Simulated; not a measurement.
# MgTe: electron bands

MgTe in the hexagonal space group P6₃mc, a = 4.520 Å and c = 7.330 Å. These bands were calculated with the PBE functional and spin–orbit coupling (a plane-wave cutoff of 420 eV and 6 × 6 × 4 k-points). Dots are the computed points. Zero is the top of the valence band.

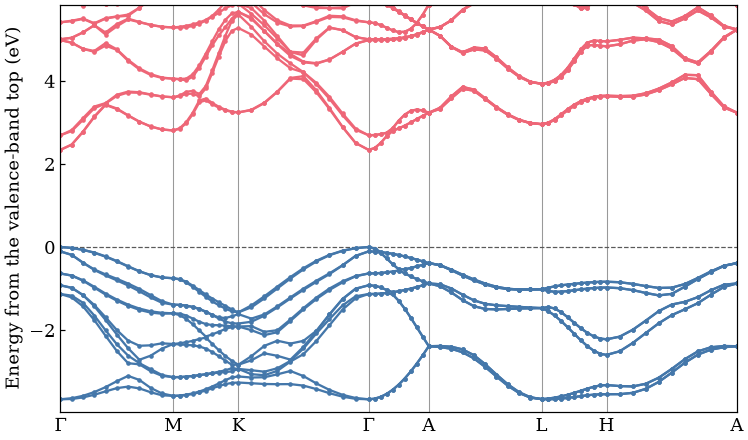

Both band edges lie at Γ on this path. The smallest gap on the path, 2.34 eV, is a vertical one to within 0.01 eV. Gaps from PBE tend to fall short of measured ones, often by a third or more.

| point | highest filled (eV) | lowest empty (eV) | difference (eV) |
| --- | --- | --- | --- |
| Γ | 0.00 | 2.34 | 2.34 |
| M | −0.75 | 2.81 | 3.56 |
| K | −1.57 | 3.24 | 4.81 |
| A | −0.39 | 3.23 | 3.62 |
| L | −1.02 | 2.96 | 3.98 |
| H | −0.84 | 3.63 | 4.47 |

Run time: 3.5 min on 2 threads of Arm Neoverse V2, shared host (SCF, bands and DOS, PBE, spin-orbit, MgTe, 4 atoms, k-mesh 6×6×4, cutoff 420 eV, dense mesh 12×12×6).
